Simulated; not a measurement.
# Run report: CrB₂, single-point calculation

The run: single-point calculation of CrB₂ (P6/mmm, 3 atoms in the cell). Method and program: DFT PBE, scalar-relativistic, plane waves, PAW, spin-polarised.

The structure derives from an entry of the Crystallography Open Database. It belongs to a series of runs on one base structure; here: the database's cell and atoms. Figures and captions count atoms from 1; the log counts them from 0 in places.

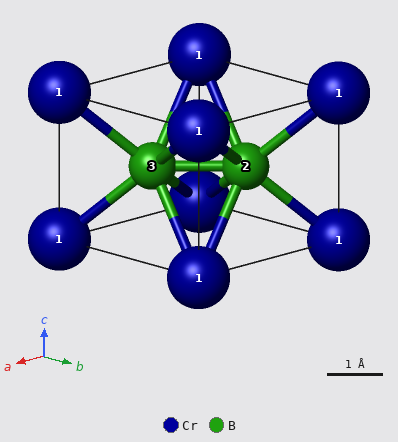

Fig. 1: The structure (ball-and-stick view of the cell of the calculation, seen at an oblique angle; atoms are numbered from 1 in the order of the input). Near neighbours in the crystal (not all of them lie inside the picture): Cr has 12 B at 2.30 Å; B has 3 B at 1.71 Å and 6 Cr at 2.30 Å.

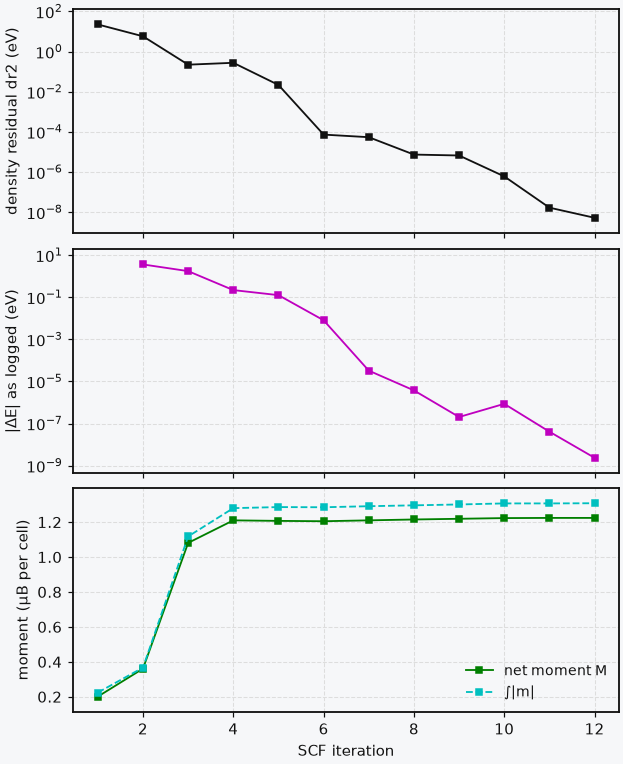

Fig. 2: Convergence of the self-consistent field: density residual dr2, size of the energy change and magnetic moment against the SCF iteration. The residual falls almost steadily, with no more than small rises. The net moment goes from 0.2 to 1.2 μB per cell.

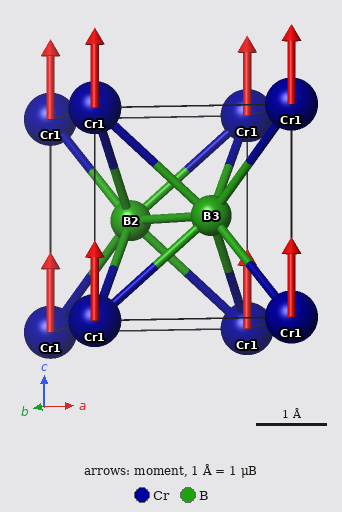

Fig. 3: Magnetic moments of the sites as red arrows (ball-and-stick view of the cell of the calculation, seen at an oblique angle; atoms are numbered from 1 in the order of the input); small moments hardly show. The run is collinear, so the axis drawn is arbitrary. Site moments: Cr1 (1.16 μB). They are counted near the atoms and needn't add up to the moment of the cell.

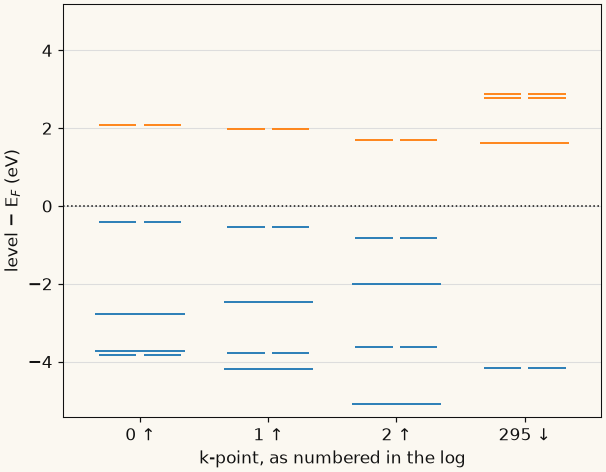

Fig. 4: Kohn–Sham levels near the Fermi level (dotted) at the few k-points that the log prints; levels within 0.02 eV of each other stand side by side. The system is metallic on the full mesh.

These pictures come from the run below.

Input:
```yaml
crystal:
  lattice:
    - [2.97, 0.0, 0.0]
    - [-1.485, 2.5720954492, 0.0]
    - [0.0, 0.0, 3.07]
  atoms:
    - { symbol: Cr, position: [0.0, 0.0, 0.0], spin: 1.1 }
    - { symbol: B, position: [0.3333333333, 0.6666666667, 0.5] }
    - { symbol: B, position: [0.6666666667, 0.3333333333, 0.5] }
basis:
  ecutwfc: 420
kpoints:
  mp_grid: { grid: [18, 18, 14] }
hamiltonian:
  xc: pbe
scf:
  occupations: { method: gaussian, width: 0.1 }
output:
  forces: true
  stress: true
  eigenvalues: true
  populations: true
magnetization:
  spin_polarized: true
```

Command:
```bash
dft run input.yaml --threads 1 --pin off --max-ram 2560MiB --backend cpu --events-out ev --progress --plain --runs-dir out
```

The program's output:
```
Engine: dft, x86_64-unknown-linux-gnu
Pseudopotentials: kind: paw
Pseudopotential: Cr, paw, valence charge 14, recommended cutoff 420 eV (normal), Cr.paw
Pseudopotential: B, paw, valence charge 3, recommended cutoff 420 eV (normal), B.paw
Functional definition: PBE
  parameter kappa = 0.804
  parameter beta = 0.06672455060314922
  exchange = pbe_x(kappa = kappa, mu = beta*pi^2/3)
  correlation = pbe_c(beta = beta)
Crystal: 3 atoms, lattice volume = 23.452 Å³
Basis set: ecut = 420 eV, 443 PW (Γ), exchange–correlation on 40×40×48 points (8 copies of the dense FFT grid, shifted against one another)
Bands: 15, of which v1, the nominal top of the filled ones, is band 10 counted from 1 (9 counted from 0)
Symmetry: 24 space group operations
Space group: P6/mmm (ITA 191), of the structure as read, at distance tolerance 2.9e-5 Å
Magnetic group: BNS 191.233 (UNI 1463), of the structure as read, at distance tolerance 2.9e-5 Å
k-points: 296 of 4536
Non-local potential: Cr, projectors of the file, l = 0: 3, l = 1: 2, l = 2: 3, l = 3: 1
Non-local potential: B, projectors of the file, l = 0: 2, l = 1: 2, l = 2: 1
PAW form: soft (Blöchl's): semilocal exchange-correlation on the pseudo side does not see the compensation charge
PAW one-centre angular grid: Cr, 590 points (default); XC on 64 Gauss nodes
PAW one-centre angular grid: B, 110 points (default); XC on 64 Gauss nodes
Initial density: superposition of atomic densities (chi_scale 0.1, normalization cell)
Starting moments: Σ|m| = 1.1 μB on 1 of 3 sites
Initial wavefunctions: pseudopotential atomic-orbital guess
Functional: x = pbe(κ = 0.804, μ = 0.2195149727645171), c = pbe(β = 0.06672455060314922)
SCF iter   1: F=—  HF=-3695.662267 eV  |F-HF|=—  |Δ(HF+E_count)|=         —  Δρ=1.80e-1 (↑1.80e-1 ↓9.55e-2)  dr2=2.25e1  dr2_m=5.16e-1  M=0.201 μB ∫|m|=0.224 μB  β_m=0.30  ethr=3.10e-3  ⟨swp⟩=4.0  Hψ=38565  notcnv=0
Mixer restart at iter 1: flushing history
preconditioner: auto → none  [metal: Δε(μ)=0.004 eV  Ē_g=10.062 eV  σ=0.100 eV  W_gap=0.02  n_scr=8 (ndim 8)  ℏωp=26.6 eV  f_vac=0.000  D(μ)=1.70/eV (n_scr^D=20)  sad-step TF]
SCF iter   2: F=—  HF=-3691.999724 eV  |F-HF|=—  |Δ(HF+E_count)|=    3.66e0  Δρ=8.20e-2 (↑8.20e-2 ↓4.65e-2)  dr2=5.78e0  dr2_m=1.24e-1  M=0.361 μB ∫|m|=0.367 μB  β_m=0.42  ethr=3.10e-3  ⟨swp⟩=3.0  Hψ=24458  notcnv=0  defer=301
SCF iter   3: F=—  HF=-3690.237751 eV  |F-HF|=—  |Δ(HF+E_count)|=    1.76e0  Δρ=6.41e-2 (↑6.41e-2 ↓2.92e-2)  dr2=2.23e-1  dr2_m=4.15e-1  M=1.081 μB ∫|m|=1.118 μB  β_m=0.51  ethr=3.10e-3  ⟨swp⟩=3.1  Hψ=21107  notcnv=0  defer=226
SCF iter   4: F=—  HF=-3690.458756 eV  |F-HF|=—  |Δ(HF+E_count)|=   2.21e-1  Δρ=4.59e-2 (↑4.59e-2 ↓1.37e-2)  dr2=2.77e-1  dr2_m=1.75e-1  M=1.210 μB ∫|m|=1.280 μB  β_m=0.69  ethr=1.12e-3  ⟨swp⟩=2.6  Hψ=20705  notcnv=0  defer=268
SCF iter   5: F=—  HF=-3690.585782 eV  |F-HF|=—  |Δ(HF+E_count)|=   1.27e-1  Δρ=1.32e-2 (↑1.32e-2 ↓4.45e-3)  dr2=2.18e-2  dr2_m=1.57e-2  M=1.207 μB ∫|m|=1.286 μB  β_m=0.83  ethr=1.12e-3  ⟨swp⟩=3.0  Hψ=16609  notcnv=0  defer=268
SCF iter   6: F=—  HF=-3690.593914 eV  |F-HF|=—  |Δ(HF+E_count)|=   8.13e-3  Δρ=1.63e-3 (↑1.51e-3 ↓1.63e-3)  dr2=7.35e-5  dr2_m=5.05e-4  M=1.205 μB ∫|m|=1.285 μB  β_m=0.87  ethr=1.09e-4  ⟨swp⟩=2.6  Hψ=19803  notcnv=0  defer=294
SCF iter   7: F=—  HF=-3690.593947 eV  |F-HF|=—  |Δ(HF+E_count)|=   3.28e-5  Δρ=9.98e-4 (↑7.58e-4 ↓9.98e-4)  dr2=5.46e-5  dr2_m=1.56e-4  M=1.210 μB ∫|m|=1.291 μB  β_m=0.84  ethr=3.67e-7  ⟨swp⟩=2.0  Hψ=14912  notcnv=0  defer=294
SCF iter   8: F=—  HF=-3690.593943 eV  |F-HF|=—  |Δ(HF+E_count)|=   3.77e-6  Δρ=5.94e-4 (↑4.55e-4 ↓5.94e-4)  dr2=7.44e-6  dr2_m=5.83e-5  M=1.215 μB ∫|m|=1.296 μB  β_m=0.92  ethr=2.73e-7  ⟨swp⟩=2.3  Hψ=12330  notcnv=0  defer=294
SCF iter   9: F=—  HF=-3690.593943 eV  |F-HF|=—  |Δ(HF+E_count)|=   2.05e-7  Δρ=2.78e-4 (↑1.31e-4 ↓2.78e-4)  dr2=6.70e-6  dr2_m=8.65e-6  M=1.219 μB ∫|m|=1.301 μB  β_m=0.96  ethr=3.72e-8  ⟨swp⟩=2.5  Hψ=13400  notcnv=0  defer=294
SCF iter  10: F=—  HF=-3690.593943 eV  |F-HF|=—  |Δ(HF+E_count)|=   8.66e-7  Δρ=6.44e-5 (↑6.44e-5 ↓1.76e-5)  dr2=6.10e-7  dr2_m=3.30e-7  M=1.223 μB ∫|m|=1.307 μB  β_m=0.95  ethr=3.35e-8  ⟨swp⟩=1.7  Hψ=11549  notcnv=0  defer=294
SCF iter  11: F=—  HF=-3690.593943 eV  |F-HF|=—  |Δ(HF+E_count)|=   4.11e-8  Δρ=9.78e-6 (↑3.73e-6 ↓9.78e-6)  dr2=1.69e-8  dr2_m=5.79e-9  M=1.224 μB ∫|m|=1.307 μB  β_m=0.86  ethr=3.05e-9  ⟨swp⟩=2.3  Hψ=13756  notcnv=0  defer=294
SCF iter  12: F=-3690.593943 eV  HF=-3690.593943 eV  |F-HF|=4.70e-9  |Δ(HF+E_count)|=   2.36e-9  Δρ=3.06e-6 (↑3.06e-6 ↓1.40e-6)  dr2=5.29e-9  dr2_m=1.87e-10  M=1.224 μB ∫|m|=1.308 μB  ethr=8.43e-11  ⟨swp⟩=3.7  Hψ=33132  notcnv=0
SCF 1 converged in 12 iterations: F = -3690.593943 eV  dr2 = 5.29e-9
  greatest PAW one-centre occupation: 1.000 electrons in one spin orbital (limit 2), on the Cr atom at site 0 (counted from 0), in its partial waves of l = 0
SCF converged after 12 iterations
Magnetization: 1.2238 μB (10.6119 up, 9.3881 down)
Absolute magnetization: 1.3075 μB (∫|ρ↑−ρ↓|, with the PAW one-centre terms)
Spin contamination: 0.0162 ħ² per cell (⟨S²⟩ above its minimum at these occupations)
Per-site moments (μB) at R_I (Å): [(1.156082265248224, 0.9493349419585858), (-0.011661505167709254, 0.7073262485354702), (-0.01166150516770918, 0.7073262485354702)]
Free energy (F): -3690.593943 eV
Harris-Foulkes:  -3690.593943 eV  (|F-HF|=4.70e-9)
Internal energy: -3690.582564 eV  (E = F + TS)
E sigma→0 (E₀):  -3690.588254 eV
Entropy (-TS):   -0.011379 eV (-3.793 meV/atom)
Fermi energy:    16.477229 eV
--- Per-component energies (eV) ---
  E_band       = -138.845671
  E_kinetic    = 445.345228
  E_local      = -1464.124989  (includes V_loc(G=0)·N_el)
  E_nonlocal   = 102.134549
  E_hartree    = 640.402200
  E_xc         = -205.740166
  E_vxc        = -256.879947  (∫ρ·V_xc dr)
  E_paw        = -1353.246059  (= ΣΔE_a)
  E_vpaw       = -246.121915  (= ΣTr[D̂ρ^β])
  E_aug_tail   = 0.000403  (compensation charges beyond the density's cutoff)
  E_ewald      = -1855.353730
  E_smearing   = -0.011379  (= −TS)
  E_closure    = 0.000000  (closes the sum)
  Σ components = -3690.593943   (vs F -3690.593943, Δ=0.00e0)
--- Forces (eV/Å), atoms counted from 1 ---
  atom   1  Cr    -0.00000000     0.00000000     0.00000000
  atom   2  B     -0.00000000    -0.00000000    -0.00000000
  atom   3  B      0.00000000     0.00000000     0.00000000
  max |Σ_I F_I| component: 3.70e-17 eV/Å
--- Stress (GPa, compression-positive) ---
       -3.583708       0.000000      -0.000000
        0.000000      -3.583708      -0.000000
       -0.000000      -0.000000      -6.306398
  P = ⅓ Tr σ = -4.4913 GPa (-44.913 kbar)
--- Band table (eV; the first three rows and the last of 592) ---
  k-point 0 ↑: bands = ["-56.1421", "-27.5525", "-27.4089", "-27.4089", "1.7389", "12.6374", "12.6374", "12.7594", "13.6944", "16.0593", "16.0593", "18.5493", "18.5493", "21.7263", "21.7263"]
  k-point 1 ↑: bands = ["-56.1417", "-27.5573", "-27.4085", "-27.4085", "1.8094", "12.2756", "12.6931", "12.6931", "14.0179", "15.9483", "15.9483", "18.4500", "18.4500", "21.9283", "21.9283"]
  k-point 2 ↑: bands = ["-56.1408", "-27.5707", "-27.4073", "-27.4073", "2.0173", "11.3872", "12.8585", "12.8585", "14.4771", "15.6666", "15.6666", "18.1631", "18.1631", "22.4763", "22.4763"]
  k-point 295 ↓: bands = ["-54.7979", "-26.3022", "-26.3022", "-26.1882", "7.3585", "7.3585", "9.7708", "12.3245", "12.3245", "18.0949", "19.2453", "19.2453", "19.3588", "19.3588", "22.1986"]
--- Löwdin populations: 3 sites ---
  site symbol       q [e]    m [muB]
     0     Cr     13.2875     1.2753
     1      B      3.3355    -0.0253
     2      B      3.3355    -0.0253
  spilling = 0.002081 (of n_electrons = 20.000000)
```

File populations.tsv:
```
# site	symbol	l	j	q_up	q_dn
# orbitals = lowdin
# n_electrons = 20.000000
# spilling = 0.002081
0	Cr	0_3S	-	0.990621	0.990822
0	Cr	0_4S	-	0.115224	0.111774
0	Cr	1_3P	-	2.994389	2.994467
0	Cr	2_3D	-	3.181143	1.909036
1	B	0_2S	-	0.343961	0.347836
1	B	1_2P	-	1.311110	1.332548
2	B	0_2S	-	0.343961	0.347836
2	B	1_2P	-	1.311110	1.332548
```

Key numbers:

- outcome: converged
- space group (tolerance 0.01 Å): P6/mmm (191)
- electrons treated: 20
- free energy: −3690.5939 eV
- Fermi energy: 16.477 eV
- gap on the k-point mesh: none (metallic)
- net moment of the cell: 1.22 μB
- integrated absolute moment: 1.31 μB
- pressure: −4.49 GPa
- largest force (length of the vector): under 0.001 eV/Å
- hardware: 1 thread of Intel Xeon (Granite Rapids), 16 GiB of memory available, shared host
- wall time: 11 s
- peak memory: 0.51 GiB
